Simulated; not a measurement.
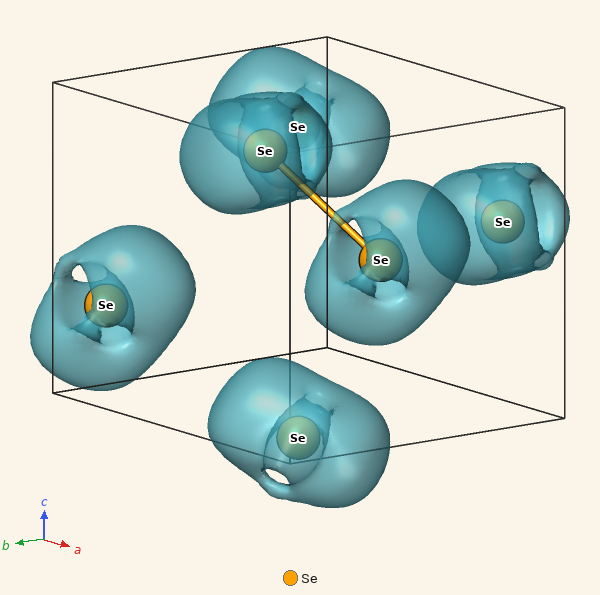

Figure 1: Se. Isosurface of the ELF at 0.75 (cyan), seen at an oblique angle. Only the valence region is drawn (cores and ρ < 0.01 e/Å³ removed). Sticks mark near contacts.

Space group P3₁21; computed pressure about −3 GPa in this cell; the program warned that a starting moment wasn't kept.

All numbers below come from Kohn-Sham DFT of a periodic cell, LDA, JTH PAW LDA.

Core electrons are frozen (PAW), and the valence fields are smoothed inside the atomic spheres.

```
Se
1.0
     4.42366    0.00000    0.00000
    -2.21183    3.83100    0.00000
     0.00000    0.00000    5.01879
Se
3
Direct
  0.77460 0.77460 0.00000
  0.00000 0.22540 0.66667
  0.22540 0.00000 0.33333
```

### Where are the electrons localised?

The surface consists of three regions wrapped around Se (the valence shell of each), counted in one cell of 3 atoms. Any copies at cell faces, edges or corners count once. Profiles from the grid: Se–Se (2.40 Å): the ELF peaks at about 0.75 between the atoms (a shared electron pair).

### Does the calculation give a band gap?

It is gapped, with a Kohn–Sham gap of 1.1 eV on the k-point mesh, an upper bound to the gap of this method.

Run time: the LDA single point behind this (3 atoms in its input) took 21 s of wall time on 2 threads of Intel Xeon Platinum 8259CL (Skylake/Cascade Lake). Command: `dft run input.yaml --threads 2 --pin off --max-ram 5120MiB --backend cpu --events-out ev --progress --plain --runs-dir out`. The host was shared, and the program was a development build.
